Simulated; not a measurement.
# P2H2 (triplet): PBE, BLYP, r2SCAN, B97M-V, PBE0, B3LYP over vertical spin and charge gaps, def2-QZVPP

Aim: run P2H2 (triplet) with these functionals over vertical spin and charge gaps, and hold them against the top wave-function level at the same points.

The runs use an electronic-structure code, Gaussian basis; def2-QZVPP, all electrons in the functionals.

Plan: PBE, BLYP, r2SCAN, B97M-V, PBE0, B3LYP, at charge 0, triplet; charge 0, singlet; charge 0, quintet; charge 1, doublet; charge 1, quartet.

5 further runs of the same task are left out: 1 that didn't finish, 4 set aside as unsound or not needed.

## Step 1: The system

The geometry is a PBE0/def2-TZVP stationary point (not a proven minimum).

4 atoms, charge 0, spin multiplicity 3.

Atoms are counted from 1 here; the program's logs count them from 0.

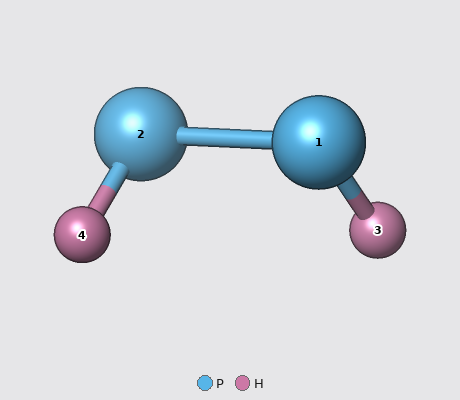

The structure; phosphorus blue, hydrogen pink; atoms are numbered from 1 in the order of the file.

No dispersion term is added; B97M-V holds VV10 nonlocal correlation. B3LYP takes the VWN-RPA correlation.

The geometry shown and the zero of energy belong to the point charge 0, triplet. The yardstick, UCCSD(T), and other wave-function levels (R restricted, U unrestricted, valence and pair active spaces) come from earlier runs.

## Step 2: PBE, charge 0, triplet

in.yaml

```yaml
crystal:
  periodic: [false, false, false]
  atoms:
    - {symbol: P, position_ang: [-0.031349, -0.073548, 1.077042]}
    - {symbol: P, position_ang: [-0.031350, 0.073548, -1.077042]}
    - {symbol: H, position_ang: [0.963360, 0.931093, 1.276164]}
    - {symbol: H, position_ang: [0.963376, -0.931077, -1.276164]}
basis:
  gaussian: {orbitals: "def2-QZVPP.json"}
magnetization: {spin_polarized: true, initial_magnetization: 2}
hamiltonian: {xc: {name: PBE}}
output: {orbitals: {seedname: orbitals}}
```

Launch:

```
dft run in.yaml --threads 1 --pin off --events-out ev --progress --plain --max-ram 2393MiB
```

The program printed, shortened:

```text
Functional definition: PBE
  name "PBE"
  cite "Perdew, Burke & Ernzerhof, Phys. Rev. Lett. 77, 3865 (1996) doi:10.1103/PhysRevLett.77.3865"
  parent pbe
[...]
816 factors; their error is unknown
[...]
mean field -18600.68492397 eV, -683.5625629589 hartree, gradient 5.2e-5 eV, S^2 2.007834; 0 other end points of the search recorded, 0 dependent functions left out
reference -18600.68496117 eV, -683.5625643260 hartree; 17, 15 occupied and 183, 185 virtual orbitals, 816 factors
Total energy: -18600.68496117 eV, -683.5625643260 hartree
```

Run time: 5.5 s. Hardware: 1 thread of Arm Neoverse V2, shared host.

From the report: ⟨S²⟩ of the determinant 2.008 (pure triplet: 2.00).

## Step 3: PBE, charge 0, singlet

Edit in.yaml of step 2 so:

```diff
@@ -9,3 +9,3 @@
   gaussian: {orbitals: "def2-QZVPP.json"}
-magnetization: {spin_polarized: true, initial_magnetization: 2}
+magnetization: {spin_polarized: true, initial_magnetization: 0}
 hamiltonian: {xc: {name: PBE}}
```

Launched as before.

The program printed, shortened:

```text
Functional definition: PBE
  name "PBE"
  cite "Perdew, Burke & Ernzerhof, Phys. Rev. Lett. 77, 3865 (1996) doi:10.1103/PhysRevLett.77.3865"
  parent pbe
[...]
816 factors; their error is unknown
[...]
mean field -18600.63599448 eV, -683.5607648331 hartree, gradient 1.5e-5 eV, S^2 1.011531; 12 other end points of the search recorded, 0 dependent functions left out
reference -18600.63603167 eV, -683.5607662000 hartree; 16, 16 occupied and 184, 184 virtual orbitals, 816 factors
Total energy: -18600.63603167 eV, -683.5607662000 hartree
```

It took 34 s on 1 thread of Arm Neoverse V2, shared host; peak memory 0.43 GiB.

From the report: ⟨S²⟩ of the determinant 1.012 (pure singlet: 0.00). The determinant is far from a pure spin state, so its energy mixes those of several spin states (harmless only where they are near-degenerate, as at dissociation).

From charge 0, triplet: +1.1 kcal/mol.

## Step 4: PBE, charge 0, quintet

Edit in.yaml of step 3 so:

```diff
@@ -9,3 +9,3 @@
   gaussian: {orbitals: "def2-QZVPP.json"}
-magnetization: {spin_polarized: true, initial_magnetization: 0}
+magnetization: {spin_polarized: true, initial_magnetization: 4}
 hamiltonian: {xc: {name: PBE}}
```

Launched as before.

The program printed, shortened:

```text
Functional definition: PBE
  name "PBE"
  cite "Perdew, Burke & Ernzerhof, Phys. Rev. Lett. 77, 3865 (1996) doi:10.1103/PhysRevLett.77.3865"
  parent pbe
[...]
816 factors; their error is unknown
[...]
mean field -18595.65397925 eV, -683.3776791504 hartree, gradient 9.4e-6 eV, S^2 6.007178; 5 other end points of the search recorded, 0 dependent functions left out
reference -18595.65401555 eV, -683.3776804844 hartree; 18, 14 occupied and 182, 186 virtual orbitals, 816 factors
Total energy: -18595.65401555 eV, -683.3776804844 hartree
```

Wall time 17 s (1 thread of Arm Neoverse V2, shared host); peak memory 0.42 GiB.

From the report: ⟨S²⟩ of the determinant 6.007 (pure quintet: 6.00).

From charge 0, triplet: +116.0 kcal/mol.

## Step 5: PBE, charge 1, doublet

Edit in.yaml of step 4 so:

```diff
@@ -9,3 +9,4 @@
   gaussian: {orbitals: "def2-QZVPP.json"}
-magnetization: {spin_polarized: true, initial_magnetization: 4}
+total_charge: 1
+magnetization: {spin_polarized: true, initial_magnetization: 1}
 hamiltonian: {xc: {name: PBE}}
```

Launched as before.

The program printed, shortened:

```text
Functional definition: PBE
  name "PBE"
  cite "Perdew, Burke & Ernzerhof, Phys. Rev. Lett. 77, 3865 (1996) doi:10.1103/PhysRevLett.77.3865"
  parent pbe
[...]
816 factors; their error is unknown
[...]
mean field -18591.79876333 eV, -683.2360025785 hartree, gradient 1.3e-5 eV, S^2 0.845661; 5 other end points of the search recorded, 0 dependent functions left out
reference -18591.79880242 eV, -683.2360040151 hartree; 16, 15 occupied and 184, 185 virtual orbitals, 816 factors
Total energy: -18591.79880242 eV, -683.2360040151 hartree
```

Run time: 19 s. Hardware: 1 thread of Arm Neoverse V2, shared host; peak memory 0.46 GiB.

From the report: ⟨S²⟩ of the determinant 0.846 (pure doublet: 0.75).

From charge 0, triplet: +204.9 kcal/mol.

## Step 6: PBE, charge 1, quartet

Edit in.yaml of step 5 so:

```diff
@@ -10,3 +10,3 @@
 total_charge: 1
-magnetization: {spin_polarized: true, initial_magnetization: 1}
+magnetization: {spin_polarized: true, initial_magnetization: 3}
 hamiltonian: {xc: {name: PBE}}
```

Same command.

The program printed, shortened:

```text
Functional definition: PBE
  name "PBE"
  cite "Perdew, Burke & Ernzerhof, Phys. Rev. Lett. 77, 3865 (1996) doi:10.1103/PhysRevLett.77.3865"
  parent pbe
[...]
816 factors; their error is unknown
[...]
mean field -18590.85528967 eV, -683.2013305609 hartree, gradient 6.2e-6 eV, S^2 3.758209; 0 other end points of the search recorded, 0 dependent functions left out
reference -18590.85533066 eV, -683.2013320676 hartree; 17, 14 occupied and 183, 186 virtual orbitals, 816 factors
Total energy: -18590.85533066 eV, -683.2013320676 hartree
```

Run time: 5.5 s. Hardware: 1 thread of Arm Neoverse V2, shared host.

From the report: ⟨S²⟩ of the determinant 3.758 (pure quartet: 3.75).

From charge 0, triplet: +226.7 kcal/mol.

## Step 7: BLYP, charge 0, triplet

Edit in.yaml of step 6 so:

```diff
@@ -9,5 +9,3 @@
   gaussian: {orbitals: "def2-QZVPP.json"}
-total_charge: 1
-magnetization: {spin_polarized: true, initial_magnetization: 3}
-hamiltonian: {xc: {name: PBE}}
-output: {orbitals: {seedname: orbitals}}
+magnetization: {spin_polarized: true, initial_magnetization: 2}
+hamiltonian: {xc: {name: BLYP}}
```

Same command.

The program printed, shortened:

```text
Functional definition: BLYP
  name "BLYP"
  cite "Becke, Phys. Rev. A 38, 3098 (1988) doi:10.1103/PhysRevA.38.3098"
  cite "Lee, Yang & Parr, Phys. Rev. B 37, 785 (1988) doi:10.1103/PhysRevB.37.785"
[...]
816 factors; their error is unknown
[...]
mean field -18609.34194782 eV, -683.8807027172 hartree, gradient 4.2e-5 eV, S^2 2.006400; 0 other end points of the search recorded, 0 dependent functions left out
reference -18609.34224014 eV, -683.8807134600 hartree; 17, 15 occupied and 183, 185 virtual orbitals, 816 factors
Total energy: -18609.34224014 eV, -683.8807134600 hartree
```

Run time: 5.5 s. Hardware: 1 thread of Arm Neoverse V2, shared host.

From the report: ⟨S²⟩ of the determinant 2.006 (pure triplet: 2.00).

## Step 8: BLYP, charge 0, singlet

Edit in.yaml of step 7 so:

```diff
@@ -9,3 +9,3 @@
   gaussian: {orbitals: "def2-QZVPP.json"}
-magnetization: {spin_polarized: true, initial_magnetization: 2}
+magnetization: {spin_polarized: true, initial_magnetization: 0}
 hamiltonian: {xc: {name: BLYP}}
```

The command is unchanged.

The program printed, shortened:

```text
Functional definition: BLYP
  name "BLYP"
  cite "Becke, Phys. Rev. A 38, 3098 (1988) doi:10.1103/PhysRevA.38.3098"
  cite "Lee, Yang & Parr, Phys. Rev. B 37, 785 (1988) doi:10.1103/PhysRevB.37.785"
[...]
816 factors; their error is unknown
[...]
mean field -18609.29861934 eV, -683.8791104250 hartree, gradient 1.2e-5 eV, S^2 1.009073; 12 other end points of the search recorded, 0 dependent functions left out
reference -18609.29891185 eV, -683.8791211745 hartree; 16, 16 occupied and 184, 184 virtual orbitals, 816 factors
Total energy: -18609.29891185 eV, -683.8791211745 hartree
```

It took 35 s on 1 thread of Arm Neoverse V2, shared host; peak memory 0.43 GiB.

From the report: ⟨S²⟩ of the determinant 1.009 (pure singlet: 0.00). The determinant is far from a pure spin state, so its energy mixes those of several spin states (harmless only where they are near-degenerate, as at dissociation).

From charge 0, triplet: +1.0 kcal/mol.

## Step 9: BLYP, charge 0, quintet

Edit in.yaml of step 8 so:

```diff
@@ -9,3 +9,3 @@
   gaussian: {orbitals: "def2-QZVPP.json"}
-magnetization: {spin_polarized: true, initial_magnetization: 0}
+magnetization: {spin_polarized: true, initial_magnetization: 4}
 hamiltonian: {xc: {name: BLYP}}
```

The command is unchanged.

The program printed, shortened:

```text
Functional definition: BLYP
  name "BLYP"
  cite "Becke, Phys. Rev. A 38, 3098 (1988) doi:10.1103/PhysRevA.38.3098"
  cite "Lee, Yang & Parr, Phys. Rev. B 37, 785 (1988) doi:10.1103/PhysRevB.37.785"
[...]
816 factors; their error is unknown
[...]
mean field -18604.18673536 eV, -683.6912521540 hartree, gradient 7.9e-6 eV, S^2 6.005436; 5 other end points of the search recorded, 0 dependent functions left out
reference -18604.18701559 eV, -683.6912624522 hartree; 18, 14 occupied and 182, 186 virtual orbitals, 816 factors
Total energy: -18604.18701559 eV, -683.6912624522 hartree
```

It took 17 s on 1 thread of Arm Neoverse V2, shared host; peak memory 0.41 GiB.

From the report: ⟨S²⟩ of the determinant 6.005 (pure quintet: 6.00).

From charge 0, triplet: +118.9 kcal/mol.

## Step 10: BLYP, charge 1, doublet

Edit in.yaml of step 9 so:

```diff
@@ -9,3 +9,4 @@
   gaussian: {orbitals: "def2-QZVPP.json"}
-magnetization: {spin_polarized: true, initial_magnetization: 4}
+total_charge: 1
+magnetization: {spin_polarized: true, initial_magnetization: 1}
 hamiltonian: {xc: {name: BLYP}}
```

Same command.

The program printed, shortened:

```text
Functional definition: BLYP
  name "BLYP"
  cite "Becke, Phys. Rev. A 38, 3098 (1988) doi:10.1103/PhysRevA.38.3098"
  cite "Lee, Yang & Parr, Phys. Rev. B 37, 785 (1988) doi:10.1103/PhysRevB.37.785"
[...]
816 factors; their error is unknown
[...]
mean field -18600.67643515 eV, -683.5622510004 hartree, gradient 5.4e-6 eV, S^2 0.767886; 4 other end points of the search recorded, 0 dependent functions left out
reference -18600.67672591 eV, -683.5622616858 hartree; 16, 15 occupied and 184, 185 virtual orbitals, 816 factors
Total energy: -18600.67672591 eV, -683.5622616858 hartree
```

Wall time 19 s (1 thread of Arm Neoverse V2, shared host); peak memory 0.42 GiB.

From the report: ⟨S²⟩ of the determinant 0.768 (pure doublet: 0.75).

From charge 0, triplet: +199.8 kcal/mol.

## Step 11: BLYP, charge 1, quartet

Edit in.yaml of step 10 so:

```diff
@@ -10,3 +10,3 @@
 total_charge: 1
-magnetization: {spin_polarized: true, initial_magnetization: 1}
+magnetization: {spin_polarized: true, initial_magnetization: 3}
 hamiltonian: {xc: {name: BLYP}}
```

Launched as before.

The program printed, shortened:

```text
Functional definition: BLYP
  name "BLYP"
  cite "Becke, Phys. Rev. A 38, 3098 (1988) doi:10.1103/PhysRevA.38.3098"
  cite "Lee, Yang & Parr, Phys. Rev. B 37, 785 (1988) doi:10.1103/PhysRevB.37.785"
[...]
816 factors; their error is unknown
[...]
mean field -18599.62224111 eV, -683.5235100840 hartree, gradient 2.9e-5 eV, S^2 3.756132; 0 other end points of the search recorded, 0 dependent functions left out
reference -18599.62253403 eV, -683.5235208487 hartree; 17, 14 occupied and 183, 186 virtual orbitals, 816 factors
Total energy: -18599.62253403 eV, -683.5235208487 hartree
```

It took 6 s on 1 thread of Arm Neoverse V2, shared host.

From the report: ⟨S²⟩ of the determinant 3.756 (pure quartet: 3.75).

From charge 0, triplet: +224.1 kcal/mol.

## Step 12: r2SCAN, charge 0, triplet

Edit in.yaml of step 11 so:

```diff
@@ -9,4 +9,3 @@
   gaussian: {orbitals: "def2-QZVPP.json"}
-total_charge: 1
-magnetization: {spin_polarized: true, initial_magnetization: 3}
-hamiltonian: {xc: {name: BLYP}}
+magnetization: {spin_polarized: true, initial_magnetization: 2}
+hamiltonian: {xc: {name: r2SCAN}}
```

The command is unchanged.

The program printed, shortened:

```text
Functional definition: r2SCAN
  name "r2SCAN"
  cite "Furness, Kaplan, Ning, Perdew & Sun, J. Phys. Chem. Lett. 11, 8208 (2020) doi:10.1021/acs.jpclett.0c02405"
  cite "Furness, Kaplan, Ning, Perdew & Sun, J. Phys. Chem. Lett. 11, 9248 (2020) doi:10.1021/acs.jpclett.0c03077"
  parent r2scan
[...]
816 factors; their error is unknown
[...]
mean field -18607.92064573 eV, -683.8284708291 hartree, gradient 4.4e-5 eV, S^2 2.018599; 0 other end points of the search recorded, 0 dependent functions left out
reference -18607.92066002 eV, -683.8284713540 hartree; 17, 15 occupied and 183, 185 virtual orbitals, 816 factors
Total energy: -18607.92066002 eV, -683.8284713540 hartree
```

Run time: 12 s. Hardware: 1 thread of Arm Neoverse V2, shared host; peak memory 0.26 GiB.

From the report: ⟨S²⟩ of the determinant 2.019 (pure triplet: 2.00).

## Step 13: r2SCAN, charge 0, singlet

Edit in.yaml of step 12 so:

```diff
@@ -9,3 +9,3 @@
   gaussian: {orbitals: "def2-QZVPP.json"}
-magnetization: {spin_polarized: true, initial_magnetization: 2}
+magnetization: {spin_polarized: true, initial_magnetization: 0}
 hamiltonian: {xc: {name: r2SCAN}}
```

Launched as before.

The program printed, shortened:

```text
Functional definition: r2SCAN
  name "r2SCAN"
  cite "Furness, Kaplan, Ning, Perdew & Sun, J. Phys. Chem. Lett. 11, 8208 (2020) doi:10.1021/acs.jpclett.0c02405"
  cite "Furness, Kaplan, Ning, Perdew & Sun, J. Phys. Chem. Lett. 11, 9248 (2020) doi:10.1021/acs.jpclett.0c03077"
  parent r2scan
[...]
816 factors; their error is unknown
[...]
mean field -18607.86563293 eV, -683.8264491458 hartree, gradient 4.3e-5 eV, S^2 1.022213; 8 other end points of the search recorded, 0 dependent functions left out
reference -18607.86564723 eV, -683.8264496712 hartree; 16, 16 occupied and 184, 184 virtual orbitals, 816 factors
Total energy: -18607.86564723 eV, -683.8264496712 hartree
```

Wall time 79 s (1 thread of Arm Neoverse V2, shared host); peak memory 0.54 GiB.

From the report: ⟨S²⟩ of the determinant 1.022 (pure singlet: 0.00). The determinant is far from a pure spin state, so its energy mixes those of several spin states (harmless only where they are near-degenerate, as at dissociation).

From charge 0, triplet: +1.3 kcal/mol.

## Step 14: r2SCAN, charge 0, quintet

Edit in.yaml of step 13 so:

```diff
@@ -9,3 +9,3 @@
   gaussian: {orbitals: "def2-QZVPP.json"}
-magnetization: {spin_polarized: true, initial_magnetization: 0}
+magnetization: {spin_polarized: true, initial_magnetization: 4}
 hamiltonian: {xc: {name: r2SCAN}}
```

Launched as before.

The program printed, shortened:

```text
Functional definition: r2SCAN
  name "r2SCAN"
  cite "Furness, Kaplan, Ning, Perdew & Sun, J. Phys. Chem. Lett. 11, 8208 (2020) doi:10.1021/acs.jpclett.0c02405"
  cite "Furness, Kaplan, Ning, Perdew & Sun, J. Phys. Chem. Lett. 11, 9248 (2020) doi:10.1021/acs.jpclett.0c03077"
  parent r2scan
[...]
816 factors; their error is unknown
[...]
mean field -18602.83057519 eV, -683.6414141868 hartree, gradient 1.4e-5 eV, S^2 6.014852; 5 other end points of the search recorded, 0 dependent functions left out
reference -18602.83058931 eV, -683.6414147058 hartree; 18, 14 occupied and 182, 186 virtual orbitals, 816 factors
Total energy: -18602.83058931 eV, -683.6414147058 hartree
```

It took 47 s on 1 thread of Arm Neoverse V2, shared host; peak memory 0.45 GiB.

From the report: ⟨S²⟩ of the determinant 6.015 (pure quintet: 6.00).

From charge 0, triplet: +117.4 kcal/mol.

## Step 15: r2SCAN, charge 1, doublet

Edit in.yaml of step 14 so:

```diff
@@ -9,3 +9,4 @@
   gaussian: {orbitals: "def2-QZVPP.json"}
-magnetization: {spin_polarized: true, initial_magnetization: 4}
+total_charge: 1
+magnetization: {spin_polarized: true, initial_magnetization: 1}
 hamiltonian: {xc: {name: r2SCAN}}
```

The command is unchanged.

The program printed, shortened:

```text
Functional definition: r2SCAN
  name "r2SCAN"
  cite "Furness, Kaplan, Ning, Perdew & Sun, J. Phys. Chem. Lett. 11, 8208 (2020) doi:10.1021/acs.jpclett.0c02405"
  cite "Furness, Kaplan, Ning, Perdew & Sun, J. Phys. Chem. Lett. 11, 9248 (2020) doi:10.1021/acs.jpclett.0c03077"
  parent r2scan
[...]
816 factors; their error is unknown
[...]
mean field -18598.82004393 eV, -683.4940298813 hartree, gradient 2.6e-6 eV, S^2 1.024844; 6 other end points of the search recorded, 0 dependent functions left out
reference -18598.82005889 eV, -683.4940304312 hartree; 16, 15 occupied and 184, 185 virtual orbitals, 816 factors
Total energy: -18598.82005889 eV, -683.4940304312 hartree
```

Run time: 66 s. Hardware: 1 thread of Arm Neoverse V2, shared host; peak memory 0.49 GiB.

From the report: ⟨S²⟩ of the determinant 1.025 (pure doublet: 0.75).

From charge 0, triplet: +209.9 kcal/mol.

## Step 16: r2SCAN, charge 1, quartet

Edit in.yaml of step 15 so:

```diff
@@ -10,3 +10,3 @@
 total_charge: 1
-magnetization: {spin_polarized: true, initial_magnetization: 1}
+magnetization: {spin_polarized: true, initial_magnetization: 3}
 hamiltonian: {xc: {name: r2SCAN}}
```

Launched as before.

The program printed, shortened:

```text
Functional definition: r2SCAN
  name "r2SCAN"
  cite "Furness, Kaplan, Ning, Perdew & Sun, J. Phys. Chem. Lett. 11, 8208 (2020) doi:10.1021/acs.jpclett.0c02405"
  cite "Furness, Kaplan, Ning, Perdew & Sun, J. Phys. Chem. Lett. 11, 9248 (2020) doi:10.1021/acs.jpclett.0c03077"
  parent r2scan
[...]
816 factors; their error is unknown
[...]
mean field -18598.05585175 eV, -683.4659463367 hartree, gradient 3.9e-5 eV, S^2 3.768199; 1 other end points of the search recorded, 0 dependent functions left out
reference -18598.05586716 eV, -683.4659469030 hartree; 17, 14 occupied and 183, 186 virtual orbitals, 816 factors
Total energy: -18598.05586716 eV, -683.4659469030 hartree
```

Wall time 13 s (1 thread of Arm Neoverse V2, shared host); peak memory 0.26 GiB.

From the report: ⟨S²⟩ of the determinant 3.768 (pure quartet: 3.75).

From charge 0, triplet: +227.5 kcal/mol.

## Step 17: B97M-V, charge 0, triplet

Edit in.yaml of step 16 so:

```diff
@@ -9,4 +9,3 @@
   gaussian: {orbitals: "def2-QZVPP.json"}
-total_charge: 1
-magnetization: {spin_polarized: true, initial_magnetization: 3}
-hamiltonian: {xc: {name: r2SCAN}}
+magnetization: {spin_polarized: true, initial_magnetization: 2}
+hamiltonian: {xc: {name: B97M-V}}
```

The command is unchanged.

The program printed, shortened:

```text
Functional definition: B97M-V
  name "B97M-V"
  cite "Mardirossian & Head-Gordon, J. Chem. Phys. 142, 074111 (2015) doi:10.1063/1.4907719"
  cite "Becke, J. Chem. Phys. 107, 8554 (1997) doi:10.1063/1.475007"
  cite "Vydrov & Van Voorhis, J. Chem. Phys. 133, 244103 (2010) doi:10.1063/1.3521275"
  # Of w^i u^j: cxij and so on, Table III.
[...]
  gx(w, u) = cx00 + cx01*u + cx02*u^2 + (cx10 + cx11*u)*w
[...]
  gos(w, u) = cos00 + cos01*u + cos03*u^3 + cos10*w + cos32*w^3*u^2
[...]
      + integral(e_c_pw_mod_opposite_spin*gos(b97_w_opposite, b97_u_opposite)) + vv10(b, c)
816 factors; their error is unknown
[...]
mean field -18604.46891065 eV, -683.7016219046 hartree, gradient 3.7e-5 eV, S^2 2.009897; 0 other end points of the search recorded, 0 dependent functions left out
reference -18604.46896366 eV, -683.7016238524 hartree; 17, 15 occupied and 183, 185 virtual orbitals, 816 factors
Total energy: -18604.46896366 eV, -683.7016238524 hartree
```

It took 21 s on 1 thread of Arm Neoverse V2, shared host; peak memory 0.31 GiB.

From the report: ⟨S²⟩ of the determinant 2.010 (pure triplet: 2.00).

## Step 18: B97M-V, charge 0, singlet

Edit in.yaml of step 17 so:

```diff
@@ -9,3 +9,3 @@
   gaussian: {orbitals: "def2-QZVPP.json"}
-magnetization: {spin_polarized: true, initial_magnetization: 2}
+magnetization: {spin_polarized: true, initial_magnetization: 0}
 hamiltonian: {xc: {name: B97M-V}}
```

Same command.

The program printed, shortened:

```text
Functional definition: B97M-V
  name "B97M-V"
  cite "Mardirossian & Head-Gordon, J. Chem. Phys. 142, 074111 (2015) doi:10.1063/1.4907719"
  cite "Becke, J. Chem. Phys. 107, 8554 (1997) doi:10.1063/1.475007"
  cite "Vydrov & Van Voorhis, J. Chem. Phys. 133, 244103 (2010) doi:10.1063/1.3521275"
  # Of w^i u^j: cxij and so on, Table III.
[...]
  gx(w, u) = cx00 + cx01*u + cx02*u^2 + (cx10 + cx11*u)*w
[...]
  gos(w, u) = cos00 + cos01*u + cos03*u^3 + cos10*w + cos32*w^3*u^2
[...]
      + integral(e_c_pw_mod_opposite_spin*gos(b97_w_opposite, b97_u_opposite)) + vv10(b, c)
816 factors; their error is unknown
[...]
mean field -18604.39169926 eV, -683.6987844381 hartree, gradient 1.7e-5 eV, S^2 1.012917; 10 other end points of the search recorded, 0 dependent functions left out
reference -18604.39175228 eV, -683.6987863866 hartree; 16, 16 occupied and 184, 184 virtual orbitals, 816 factors
Total energy: -18604.39175228 eV, -683.6987863866 hartree
```

Wall time 2.3 min (1 thread of Arm Neoverse V2, shared host); peak memory 0.6 GiB.

From the report: ⟨S²⟩ of the determinant 1.013 (pure singlet: 0.00). The determinant is far from a pure spin state, so its energy mixes those of several spin states (harmless only where they are near-degenerate, as at dissociation).

From charge 0, triplet: +1.8 kcal/mol.

[end of part 1 of 2]
